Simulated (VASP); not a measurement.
**InSe: structure and properties in VASP**

What structure and properties does SCAN give InSe, and how near are they to the measured ones? The steps: full relaxation (SCAN), second relaxation, single point with fields (SCAN), band structure (SCAN), density of states (SCAN), vibrations at Γ (SCAN) and band structure (SCAN + SOC). Left out of this account: 1 further run (bands with SCAN: it shows nothing beyond the runs told). The start is a computed cell from the Materials Project.

Method: SCAN; plane waves and PAW (In_d, Se), in the first sound run; inputs show where later runs differ, in VASP 6.6.1.

**What experiment says.**

For InSe, beta polytype, hexagonal (single crystal grown by modified Bridgman-Stockbarger method), “Indium selenide: an insight into electronic band structure and surface excitations” (2017, pmc:5469805) gives, by X-ray diffraction: lattice constant a (a = b) 4.005 ± 0.004 Å; lattice constant c 16.66 ± 0.004 Å.

## Step 1: Set-up

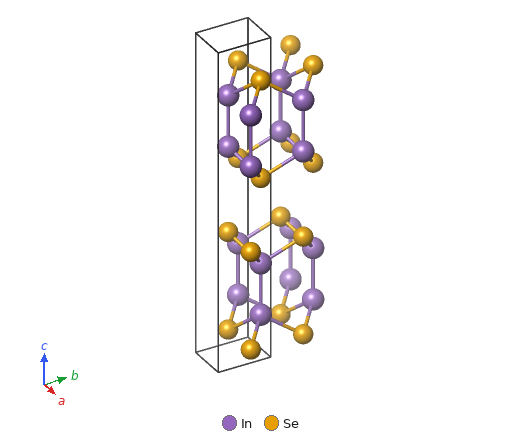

Start, viewed slightly off an axis; indium purple, selenium orange. 2×2×1 cells are drawn.

## Step 2: Full relaxation (SCAN)

The start need not lie at this functional's minimum. ISIF = 3 frees volume, shape and positions, and EDIFFG sets the threshold on forces and stress at which the search stops. SCAN adds the kinetic-energy density; it is numerically more delicate than r2SCAN.

INCAR reads:

```
SYSTEM = InSe
PREC = Accurate
ENCUT = 400
EDIFF = 1E-06
NELM = 100
ISMEAR = 0
SIGMA = 0.05
LREAL = .FALSE.
ALGO = Normal
METAGGA = SCAN
LASPH = .TRUE.
NBANDS = 47
LORBIT = 11
LWAVE = .FALSE.
LCHARG = .FALSE.
KPAR = 4
IBRION = 2
NSW = 60
ISIF = 3
EDIFFG = -0.01
```

POSCAR reads:

```
InSe
1.0
    4.0417341675      0.0000000000      0.0000000000
   -2.0208670837      3.5002444644      0.0000000000
    0.0000000000      0.0000000000     17.4284434000
In Se
4 4
Direct
    0.3333333300      0.6666666700      0.3303039600
    0.6666666700      0.3333333300      0.8303039600
    0.6666666700      0.3333333300      0.6696960400
    0.3333333300      0.6666666700      0.1696960400
    0.3333333300      0.6666666700      0.5973247600
    0.6666666700      0.3333333300      0.0973247600
    0.6666666700      0.3333333300      0.4026752400
    0.3333333300      0.6666666700      0.9026752400
```

KPOINTS reads:

```
Automatic mesh
0
Gamma
8 8 2
0 0 0
```

Potentials, in the order of the species: In_d and Se (PBE family, release 64).

Run with:

```
> mpirun -np 4 vasp_std
```

The program printed:

```text
[banner, memory and clock lines left out]
running    4 mpi-ranks, on    1 nodes
 distrk:  each k-point on    1 cores,    4 groups
 distr:  one band on    1 cores,    1 groups

 POSCAR found type information on POSCAR InSe
 POSCAR found :  2 types and       8 ions
|                                                                             |
|               ----> ADVICE to this user running VASP <----                  |
|                                                                             |
|     You enforced a specific xc type in the INCAR file but a different       |
|     [... a line on the potential file left out ...]
|     I HOPE YOU KNOW WHAT YOU ARE DOING!                                     |
|                                                                             |

 LDA part: xc-table for (None), standard interpolation
 POSCAR, INCAR and KPOINTS ok, starting setup
 FFT: planning ... GRIDC
 FFT: planning ... GRID_SOFT
 FFT: planning ... GRID
 WAVECAR not read
 entering main loop
       N       E                     dE             d eps       ncg     rms          rms(c)
DAV:   1     0.529947286711E+03    0.52995E+03   -0.30203E+04  1896   0.151E+03
DAV:   2    -0.127015673499E+03   -0.65696E+03   -0.63777E+03  1895   0.421E+02
DAV:   3    -0.226541156898E+03   -0.99525E+02   -0.96835E+02  2286   0.186E+02
DAV:   4    -0.232504831214E+03   -0.59637E+01   -0.59291E+01  2264   0.465E+01
DAV:   5    -0.232741625476E+03   -0.23679E+00   -0.23673E+00  2534   0.870E+00    0.884E+00
DAV:   6    -0.218551388294E+03    0.14190E+02   -0.60578E+00  2424   0.395E+01    0.553E+00
DAV:   7    -0.218590161636E+03   -0.38773E-01   -0.18505E+00  2241   0.638E+00    0.376E+00
DAV:   8    -0.218618463062E+03   -0.28301E-01   -0.16274E-01  3137   0.277E+00    0.349E+00
DAV:   9    -0.218616920694E+03    0.15424E-02   -0.12501E-02  2477   0.800E-01    0.273E+00
DAV:  10    -0.218605943181E+03    0.10978E-01   -0.18448E-02  2267   0.104E+00    0.356E-01
DAV:  11    -0.218605183444E+03    0.75974E-03   -0.23123E-03  2542   0.266E-01    0.238E-01
DAV:  12    -0.218605176199E+03    0.72455E-05   -0.16976E-04  2522   0.103E-01    0.295E-01
DAV:  13    -0.218605631412E+03   -0.45521E-03   -0.97557E-04  2662   0.282E-01    0.639E-02
DAV:  14    -0.218605573150E+03    0.58262E-04   -0.80306E-05  2178   0.522E-02    0.553E-02
DAV:  15    -0.218605644902E+03   -0.71752E-04   -0.13857E-05  2662   0.234E-02    0.574E-02
DAV:  16    -0.218605495512E+03    0.14939E-03   -0.25315E-05  2495   0.447E-02    0.172E-02
DAV:  17    -0.218605519606E+03   -0.24094E-04   -0.30942E-06  1637   0.199E-02    0.125E-02
DAV:  18    -0.218605515060E+03    0.45459E-05   -0.63574E-07  1311   0.509E-03    0.848E-03
DAV:  19    -0.218605511422E+03    0.36379E-05   -0.33008E-07  1248   0.408E-03    0.570E-03
DAV:  20    -0.218605505270E+03    0.61524E-05   -0.14533E-07  1255   0.312E-03    0.197E-03
DAV:  21    -0.218605502249E+03    0.30204E-05   -0.41576E-08  1213   0.148E-03    0.648E-04
DAV:  22    -0.218605500285E+03    0.19640E-05   -0.16243E-08  1213   0.116E-03    0.206E-04
DAV:  23    -0.218605500145E+03    0.14053E-06   -0.83894E-09  1199   0.726E-04
   1 F= -.21860550E+03 E0= -.21860550E+03  d E =-.218606E+03
 curvature:   0.00 expect dE= 0.000E+00 dE for cont linesearch  0.000E+00
 trial: gam= 0.00000 g(F)=  0.143E-02 g(S)=  0.147E-01 ort = 0.000E+00 (trialstep = 0.100E+01)
 search vector abs. value=  0.161E-01
 bond charge predicted
       N       E                     dE             d eps       ncg     rms          rms(c)
DAV:   1    -0.218764305039E+03   -0.15880E+00   -0.47353E+00  2446   0.251E+01    0.298E+00
DAV:   2    -0.218627991257E+03    0.13631E+00   -0.46913E-01  2323   0.895E+00    0.901E-01
DAV:   3    -0.218605512140E+03    0.22479E-01   -0.64123E-02  2493   0.307E+00    0.564E-01
DAV:   4    -0.218606431044E+03   -0.91890E-03   -0.83375E-03  2531   0.505E-01    0.446E-01
DAV:   5    -0.218607580104E+03   -0.11491E-02   -0.64004E-04  2635   0.204E-01    0.220E-01
DAV:   6    -0.218609069578E+03   -0.14895E-02   -0.94669E-04  2535   0.356E-01    0.939E-02
DAV:   7    -0.218608644115E+03    0.42546E-03   -0.15231E-04  2119   0.872E-02    0.465E-02
DAV:   8    -0.218608733205E+03   -0.89090E-04   -0.41747E-05  2364   0.467E-02    0.479E-02
DAV:   9    -0.218608904303E+03   -0.17110E-03   -0.71757E-06  2185   0.159E-02    0.125E-02
DAV:  10    -0.218608908476E+03   -0.41726E-05   -0.12066E-06  1387   0.732E-03    0.501E-03
DAV:  11    -0.218608910536E+03   -0.20598E-05   -0.27971E-07  1122   0.402E-03    0.542E-03
DAV:  12    -0.218608897713E+03    0.12822E-04   -0.94583E-08  1087   0.239E-03    0.131E-03
DAV:  13    -0.218608893863E+03    0.38507E-05   -0.36418E-08  1094   0.173E-03    0.115E-03
DAV:  14    -0.218608893846E+03    0.16623E-07   -0.19479E-08  1059   0.105E-03
   2 F= -.21860889E+03 E0= -.21860889E+03  d E =-.339370E-02
[... from here on, the cycles between the ionic steps are left out ...]
   3 F= -.21860995E+03 E0= -.21860995E+03  d E =-.444512E-02
   4 F= -.21860981E+03 E0= -.21860981E+03  d E =-.431033E-02
   5 F= -.21861083E+03 E0= -.21861083E+03  d E =-.102183E-02
   6 F= -.21861083E+03 E0= -.21861083E+03  d E =-.102379E-02
   7 F= -.21861102E+03 E0= -.21861102E+03  d E =-.190668E-03
   8 F= -.21861129E+03 E0= -.21861129E+03  d E =-.452349E-03
   9 F= -.21861056E+03 E0= -.21861056E+03  d E =0.277276E-03
  10 F= -.21861121E+03 E0= -.21861121E+03  d E =-.377296E-03
  11 F= -.21861161E+03 E0= -.21861161E+03  d E =-.401424E-03
  12 F= -.21861233E+03 E0= -.21861233E+03  d E =-.111421E-02
  13 F= -.21861210E+03 E0= -.21861210E+03  d E =0.223330E-03
 trial-energy change:    0.000223  1 .order   -0.000049   -0.000300    0.000203
 step:   0.6627(harm=  0.6627)  dis= 0.00120  next Energy=  -218.612415 (dE=-0.896E-04)
 bond charge predicted
       N       E                     dE             d eps       ncg     rms          rms(c)
DAV:   1    -0.218612704168E+03   -0.60080E-03   -0.37621E-02  2812   0.161E+00    0.177E-01
DAV:   2    -0.218612609491E+03    0.94677E-04   -0.20144E-03  2535   0.522E-01    0.640E-02
DAV:   3    -0.218612476190E+03    0.13330E-03   -0.29404E-04  2367   0.192E-01    0.333E-02
DAV:   4    -0.218612359330E+03    0.11686E-03   -0.63311E-05  2399   0.506E-02    0.195E-02
DAV:   5    -0.218612282255E+03    0.77075E-04   -0.62147E-06  1983   0.150E-02    0.894E-03
DAV:   6    -0.218612261586E+03    0.20669E-04   -0.12379E-06  1017   0.148E-02    0.320E-03
DAV:   7    -0.218612252716E+03    0.88700E-05   -0.98467E-07   961   0.742E-03    0.122E-03
DAV:   8    -0.218612251576E+03    0.11403E-05   -0.23097E-07   961   0.440E-03    0.503E-04
DAV:   9    -0.218612251635E+03   -0.59549E-07   -0.12243E-07   961   0.444E-03
  14 F= -.21861225E+03 E0= -.21861225E+03  d E =0.741319E-04
 curvature:  -1.23 expect dE=-0.421E-04 dE for cont linesearch -0.360E-06
 trial: gam=-0.07372 g(F)=  0.213E-04 g(S)=  0.130E-04 ort =-0.172E-04 (trialstep = 0.102E+01)
 search vector abs. value=  0.422E-04
 reached required accuracy - stopping structural energy minimisation
```

It took 15 min on 4 MPI ranks of Intel Xeon 6975P-C (Granite Rapids), shared host; peak memory 1.5 GiB; 62 min of CPU time.

The logs omit lines about the potential files and the build; timing stands in the text.

Parts of OUTCAR (step 2):

```text
ion  position               nearest neighbor table
   1  0.333  0.667  0.330-   7 2.65   7 2.65   7 2.65   4 2.80
   2  0.667  0.333  0.830-   8 2.65   8 2.65   8 2.65   3 2.80
   3  0.667  0.333  0.670-   5 2.65   5 2.65   5 2.65   2 2.80
   4  0.333  0.667  0.170-   6 2.65   6 2.65   6 2.65   1 2.80
   5  0.333  0.667  0.597-   3 2.65   3 2.65   3 2.65
   6  0.667  0.333  0.097-   4 2.65   4 2.65   4 2.65
   7  0.667  0.333  0.403-   1 2.65   1 2.65   1 2.65
   8  0.333  0.667  0.903-   2 2.65   2 2.65   2 2.65

  LATTYP: Found a hexagonal cell.
 ALAT       =     4.0417341675
 C/A-ratio  =     4.3121201637

 Subroutine GETGRP returns: Found 24 space group operations
 (whereof 12 operations were pure point group operations)

The static configuration has the point symmetry D_3d.
 The point group associated with its full space group is D_6h.

 Found     20 irreducible k-points:

   k-points           NKPTS =     20   k-points in BZ     NKDIM =     20   number of bands    NBANDS=     47

   dimension x,y,z NGX =    28 NGY =   28 NGZ =  120
   dimension x,y,z NGXF=    56 NGYF=   56 NGZF=  240

   ENCUT  =  400.0 eV  29.40 Ry    5.42 a.u.   6.59  6.59 28.42*2*pi/ulx,y,z

   NELECT =      76.0000    total number of electrons

 k-points in reciprocal lattice and weights: Automatic mesh
   0.00000000  0.00000000  0.00000000       0.008
   0.12500000  0.00000000  0.00000000       0.047
   0.25000000  0.00000000  0.00000000       0.047
   0.37500000  0.00000000  0.00000000       0.047
   0.50000000  0.00000000  0.00000000       0.023
   0.12500000  0.12500000  0.00000000       0.047
   0.25000000  0.12500000  0.00000000       0.094
   0.37500000  0.12500000  0.00000000       0.094
   0.25000000  0.25000000  0.00000000       0.047
[...]
0.25000000  0.25000000  0.50000000       0.047
   0.37500000  0.25000000  0.50000000       0.047

 average (electrostatic) potential at core
       1-103.2050       2-103.2050       3-103.2050       4-103.2050       5 -58.9913
       6 -58.9913       7 -58.9913       8 -58.9913

 E-fermi :   3.7101

 k-point     1 :       0.0000    0.0000    0.0000
  band No.  band energies     occupation
    ...
     34       2.2033      2.00000
     35       2.2033      2.00000
     36       2.2890      2.00000
     37       2.2890      2.00000
     38       3.4340      2.00000
     39       4.2630      0.00000
     40       5.3221      0.00000
     41       6.0001      0.00000
     42       6.0196      0.00000
     43       7.9876      0.00000
    ...

 k-point     2 :       0.1250    0.0000    0.0000
  band No.  band energies     occupation
    ...
     34       1.9843      2.00000
     35       2.0212      2.00000
     36       2.1312      2.00000
     37       2.4375      2.00000
     38       3.3219      2.00000
     39       5.0909      0.00000
     40       5.7404      0.00000
     41       6.5771      0.00000
     42       6.6919      0.00000
     43       7.3494      0.00000
    ...

 k-point     3 :       0.2500    0.0000    0.0000
  band No.  band energies     occupation
    ...
     34       1.6047      2.00000
     35       1.6243      2.00000
     36       1.7808      2.00000
     37       2.5383      2.00000
     38       2.8720      2.00000
     39       5.7569      0.00000
     40       5.7945      0.00000
     41       5.8237      0.00000
     42       6.2066      0.00000
     43       7.7852      0.00000
    ...

  Total       -0.0056908     -0.0056908     -0.0456571     -0.0000000     -0.0000000      0.0000000
  in kB       -0.0377048     -0.0377048     -0.3025067     -0.0000000     -0.0000000      0.0000000
  external PRESSURE =      -0.1259721 kB  Pullay stress =       0.0000000 kB

  energy-cutoff  :      400.00
  volume of cell :      241.82
      direct lattice vectors                 reciprocal lattice vectors
     4.026111969 -0.000000000 -0.000000000     0.248378586  0.143401444  0.000000000
    -2.013055985  3.486715244  0.000000000     0.000000000  0.286802888 -0.000000000
    -0.000000000  0.000000000 17.225890168     0.000000000 -0.000000000  0.058052152

 POSITION                                       TOTAL-FORCE (eV/Angst)
 -----------------------------------------------------------------------------------
     -0.00000      2.32448      5.69261         0.000000     -0.000000     -0.009671
      2.01306      1.16224     14.30556        -0.000000     -0.000000     -0.009671
      2.01306      1.16224     11.53328        -0.000000      0.000000      0.009671
     -0.00000      2.32448      2.92033         0.000000     -0.000000      0.009671
     -0.00000      2.32448     10.26770        -0.000000      0.000000      0.004102
      2.01306      1.16224      1.65475         0.000000     -0.000000      0.004102
      2.01306      1.16224      6.95819         0.000000      0.000000     -0.004102
     -0.00000      2.32448     15.57114        -0.000000      0.000000     -0.004102
 -----------------------------------------------------------------------------------
    total drift:                                0.000008     -0.000005      0.000007

  FREE ENERGIE OF THE ION-ELECTRON SYSTEM (eV)
  ---------------------------------------------------
  free  energy   TOTEN  =      -218.6122516354 eV

  energy  without entropy=     -218.6122516354  energy(sigma->0) =     -218.61225164

 reached required accuracy - stopping structural energy minimisation

 total charge
# of ion       s       p       d       tot
------------------------------------------
    1        0.868   0.700   9.882  11.450
    2        0.868   0.700   9.882  11.450
    3        0.868   0.700   9.882  11.450
    4        0.868   0.700   9.882  11.450
    5        1.471   2.376   0.022   3.869
    6        1.471   2.376   0.022   3.869
    7        1.471   2.376   0.022   3.869
    8        1.471   2.376   0.022   3.869
--------------------------------------------------
tot          9.355  12.302  39.620  61.277

[... 3 further parts left out ...]
```

CONTCAR:

```
InSe
   1.00000000000000
     4.0261119692871734   -0.0000000000002240   -0.0000000000000000
    -2.0130559845939735    3.4867152438848299    0.0000000000000000
    -0.0000000000000000    0.0000000000000000   17.2258901675435112
  In              Se
     4     4
Direct
     0.3333333300000021    0.6666666699999979    0.3304684200556576
     0.6666666699999979    0.3333333300000021    0.8304684200556574
     0.6666666699999979    0.3333333300000021    0.6695315799443426
     0.3333333300000021    0.6666666699999979    0.1695315799443425
     0.3333333300000021    0.6666666699999979    0.5960620381635549
     0.6666666699999979    0.3333333300000021    0.0960620381635547
     0.6666666699999979    0.3333333300000021    0.4039379618364453
     0.3333333300000021    0.6666666699999979    0.9039379618364451
```

The gap is read on the k-mesh alone, so it is an upper bound where the band edges lie off the mesh. The bonds form layers, held to each other by dispersion, which SCAN holds only at short range, so the spacing between them may come out too wide. The PAW data sets were made with PBE, which is usual practice but a small mismatch for other functionals. The run keeps the 24 symmetry operations of its start, so it cannot find a distortion of lower symmetry.

The steps of the relaxation:

```
step  energy less that of the first step (eV)  largest force (eV/Å)  pressure (GPa)  volume (Å³)
   1                                   0.0000                0.0824           -0.55       246.56
   2                                  -0.0034                0.0827            0.19       242.77
   3                                  -0.0044                0.0600           -0.10       244.24
   4                                  -0.0043                0.0614            0.05       243.52
   5                                  -0.0053                0.0271           -0.03       243.46
   6                                  -0.0053                0.0272           -0.03       243.46
   7                                  -0.0055                0.0237           -0.02       243.24
   8                                  -0.0058                0.0219            0.02       242.57
   9                                  -0.0051                0.0284            0.10       241.23
  10                                  -0.0057                0.0249            0.04       242.12
  11                                  -0.0061                0.0210            0.01       242.13
  12                                  -0.0068                0.0144           -0.07       242.13
  13                                  -0.0066                0.0200            0.02       241.60
  14                                  -0.0068                0.0097           -0.01       241.82
```

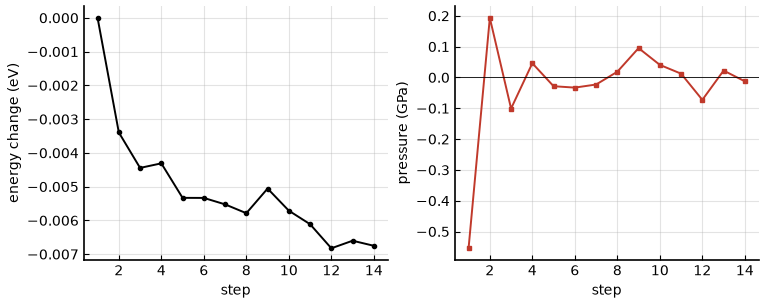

Energy and pressure along the relaxation.

```
conventional cell, symmetrised  before   after  change
                         a (Å)   4.042   4.026  -0.4 %
                         b (Å)   4.042   4.026  -0.4 %
                         c (Å)  17.428  17.226  -1.2 %
              volume (Å³/atom)   30.82   30.23  -1.9 %
```

The atoms that moved most (Å, as changes of fractional coordinates times the final cell):

```
atom     dx     dy      dz  length
 Se8  0.000  0.000   0.022   0.022
 Se5  0.000  0.000  -0.022   0.022
 Se7  0.000  0.000   0.022   0.022
 Se6  0.000  0.000  -0.022   0.022
```

The relaxed structure:

```xyz
8
Lattice="4.0261 0.0000 0.0000 -2.0131 3.4867 0.0000 0.0000 0.0000 17.2259" Properties=species:S:1:pos:R:3 pbc="T T T"
In    0.0000    2.3245    5.6926
In    2.0131    1.1622   14.3056
In    2.0131    1.1622   11.5333
In    0.0000    2.3245    2.9203
Se    0.0000    2.3245   10.2677
Se    2.0131    1.1622    1.6548
Se    2.0131    1.1622    6.9582
Se    0.0000    2.3245   15.5711
```

This step gave:

| Property | Result |
| --- | --- |
| electrons | 76 |
| bands | 47 |
| irreducible k-points | 20 |
| symmetry operations | 24 |
| free energy (TOTEN) | -218.6123 eV |
| Fermi energy | 3.710 eV |
| pressure | -0.01260 GPa |
| metallic | no |
| valence top at k | 0, 0, 0 |
| conduction bottom at k | 0, 0, 0 |
| least direct gap at k | 0, 0, 0 |
| SCF cycles over all ionic steps | 142 |
| gap on the k-mesh | 0.8290 eV |
| least direct gap on the k-mesh | 0.8290 eV |

It ends with a largest force of 0.010 eV/Å and a pressure of -0.01 GPa.

[end of part 1 of 5]

[Lines on the potential files, build, host, timing and source positions are cut from VASP's logs without a mark.]

[Logs are printed without paths, hosts, clocks, repeated set-up lines and the standing remarks that a program may print on its own settings, such as how far it seeks lower states.]

[Hosts, paths, dates, database ids (printed as entryN), source tags and the programs' standing remarks are cut or masked in the printed files.]

[A measured line is paired with the nearest computed mode of its activity, which favours agreement.]

[In band tables of VASP the shares of atoms and orbitals are scaled to a sum of 1 inside the atoms' spheres.]
